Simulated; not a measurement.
**Single-point calculation of WH₃O₄F**

- system: WH₃O₄F
- method: RKS wB97M-V/def2-TZVPP

Some settings of this run were made unusual or wrong on purpose. The geometry comes from this level: PBE0-D4/def2-TZVP. Figures and captions count atoms from 1; the log counts them from 0 in places.

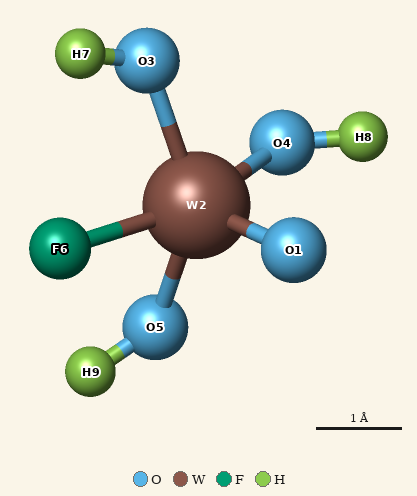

The structure as given in the input (ball-and-stick view, seen at a tilt; atoms are numbered from 1 in the order of the input). Sticks mark near contacts.

**Input file**
```yaml
crystal:
  periodic: [false, false, false]
  atoms:
    - {symbol: O, position_ang: [0.192927, -0.699561, 1.743200]}
    - {symbol: W, position_ang: [0.032451, -0.073172, 0.186359]}
    - {symbol: O, position_ang: [1.624804, -0.425159, -0.772810]}
    - {symbol: O, position_ang: [-0.856209, -1.428470, -0.739094]}
    - {symbol: O, position_ang: [-1.513375, 1.016181, 0.130382]}
    - {symbol: F, position_ang: [0.879399, 1.639191, 0.396142]}
    - {symbol: H, position_ang: [2.313469, 0.243738, -0.808859]}
    - {symbol: H, position_ang: [-1.154432, -2.282415, -0.420553]}
    - {symbol: H, position_ang: [-1.430533, 1.963366, 0.268033]}
basis:
  gaussian: {orbitals: def2-TZVPP, final_grid: {core_spheres: 1, valence_spheres: 1, degree: 3}}
hamiltonian: {xc: {name: wB97M-V}}
output: {forces: true}
```

Hardware: 4 threads of Intel Xeon, 31 GiB of memory available, shared host.

Command:
```bash
dft run in.yaml --threads 4 --pin off --events-out ev --progress --plain --max-ram 11315MiB
```

**What the program printed**
```
Functional definition: wB97M-V
  name "wB97M-V"
  cite "Mardirossian & Head-Gordon, J. Chem. Phys. 144, 214110 (2016) doi:10.1063/1.4952647"
  cite "Becke, J. Chem. Phys. 107, 8554 (1997) doi:10.1063/1.475007"
  cite "Vydrov & Van Voorhis, J. Chem. Phys. 133, 244103 (2010) doi:10.1063/1.3521275"
  # Of w^i u^j: cxij and so on, Table III.
  parameter omega = 0.3/bohr
  parameter cx = 0.15
  parameter cx01 = 1.007
  parameter cx10 = 0.259
  parameter css00 = 0.443
  parameter css04 = -1.437
  parameter css10 = -4.535
  parameter css20 = -3.390
  parameter css43 = 4.278
  parameter cos00 = 1.000
  parameter cos10 = 1.358
  parameter cos20 = 2.924
  parameter cos21 = -8.812
  parameter cos60 = -1.390
  parameter cos61 = 9.142
  parameter b = 6.0
  parameter c = 0.01
  gx(w, u) = 1 - cx + cx01*u + cx10*w
  gss(w, u) = css00 + css04*u^4 + css10*w + css20*w^2 + css43*w^4*u^3
  gos(w, u) = cos00 + cos10*w + (cos20 + cos21*u)*w^2 + (cos60 + cos61*u)*w^6
  exchange = spin_sum(e_x_unif_sr(omega)*gx(b97_w, b97_u_x)) + cx*exact_x_sr(omega) + exact_x_lr(omega)
  correlation = spin_sum(e_c_pw_mod_same_spin*gss(b97_w, b97_u_same))
      + integral(e_c_pw_mod_opposite_spin*gos(b97_w_opposite, b97_u_opposite)) + vv10(b, c)
1277 factors; their error is unknown
272 factors; integrals over basis functions are off by at most 5.4e-6 eV
mean field evaluation 1: about -12766.7455 eV, gradient 1.1e2 eV
mean field evaluation 2: about -12712.7648 eV, gradient 2.2e2 eV
mean field evaluation 4: about -12785.3037 eV, gradient 1.5e1 eV
mean field evaluation 8: about -12785.6342 eV, gradient 7.9e-2 eV
mean field evaluation 16: about -12898.2792 eV, gradient 1.2e2 eV
mean field evaluation 32: about -12931.5763 eV, gradient 2.3e1 eV
a density is far from that of the atoms, so the factors are made again for it
1935 factors; integrals over basis functions are off by at most 9.6e-4 eV
272 factors; integrals over basis functions are off by at most 5.2e-6 eV
mean field -12948.65381901 eV, -475.8542509357 hartree, gradient 1.9e-5 eV, S^2 0.000000; 0 other end points of the search recorded, 0 dependent functions left out
the calculation of the forces begins
reference -12948.65394095 eV, -475.8542554171 hartree; 29, 29 occupied and 224, 224 virtual orbitals, 1935 factors
Total energy: -12948.65394095 eV, -475.8542554171 hartree
Atom 0 at     0.192927    -0.699561     1.743200 Å, force    60.873402    89.116497    69.810484 eV/Å
Atom 1 at     0.032451    -0.073172     0.186359 Å, force   -65.412008   -73.905832  -110.804829 eV/Å
Atom 2 at     1.624804    -0.425159    -0.772810 Å, force    13.308161    11.034448     3.993607 eV/Å
Atom 3 at    -0.856209    -1.428470    -0.739094 Å, force    -0.203777    10.105240   -16.799429 eV/Å
Atom 4 at    -1.513375     1.016181     0.130382 Å, force     2.372021    16.155860     7.216443 eV/Å
Atom 5 at     0.879399     1.639191     0.396142 Å, force    -6.312576   -46.057292    52.188542 eV/Å
Atom 6 at     2.313469     0.243738    -0.808859 Å, force   -10.448031    -5.873358     5.316471 eV/Å
Atom 7 at    -1.154432    -2.282415    -0.420553 Å, force     1.919049    11.884141   -12.141179 eV/Å
Atom 8 at    -1.430533     1.963366     0.268033 Å, force     3.903760   -12.459705     1.219890 eV/Å
Dipole moment:     0.122198    -0.321749     0.932904 e Å
```

**Outcome**

```tsv
quantity	value
outcome	converged
total energy	−12948.6539 eV
SCF solution under orbital rotations	stable
largest force (length of the vector)	148.386 eV/Å
dipole moment	4.78 D
wall time	48 s (CPU time 3 min)
peak memory	1.1 GiB
```

**What went wrong**

The input was spoiled on purpose: grid. The program still converged, but the numbers can't be taken as results for the intended system.
